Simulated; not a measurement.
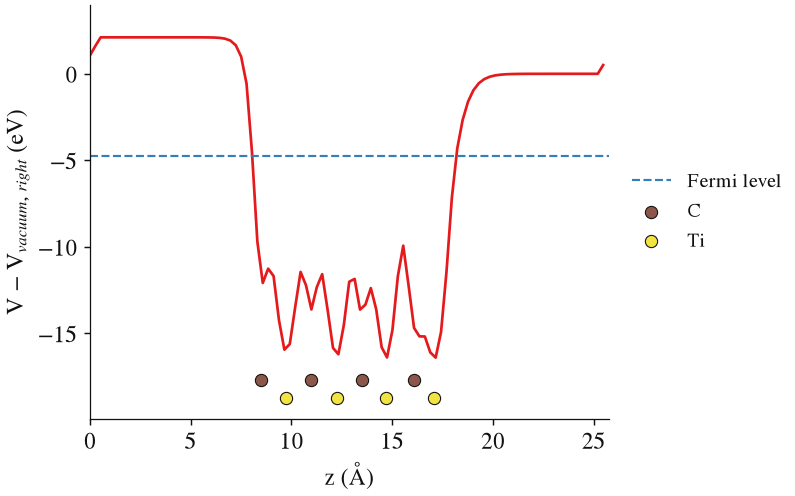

Plane-averaged electrostatic potential energy of an electron across the slab; circles at the bottom mark the heights of the atoms (positions after relaxation).

Calculation on a (111) slab cut from TiC (Fm-3m), ended by Ti above and C below, 8 atoms in the cell; a = 3.06 Å, b = 3.06 Å, c = 25.75 Å, α = 90.00°, β = 90.00°, γ = 120.00°.

Computed with an electronic-structure code: DFT r2SCAN, scalar-relativistic, plane waves, PAW, no spin polarisation, 12×12×1 k mesh, 500 eV cutoff.

Q: Read off the work function of each face.

A: The work function is 4.76 eV at the right face and 6.87 eV at the left.

Q: Do the two faces differ, and what does that say about the slab's dipole?

A: The vacuum level is 2.11 eV higher at the left than at the right, so the slab carries a dipole along its normal; the ramp in the vacuum, at or near the edge of the plot, is the dipole correction that keeps each side flat.

Time and hardware: a run of the r2SCAN relaxation behind this (8 atoms in its input) took 82 s of wall time on 2 threads of Arm Neoverse V2, with a peak memory of 0.97 GiB. The host was shared, so the time is rough. The program was a development build.
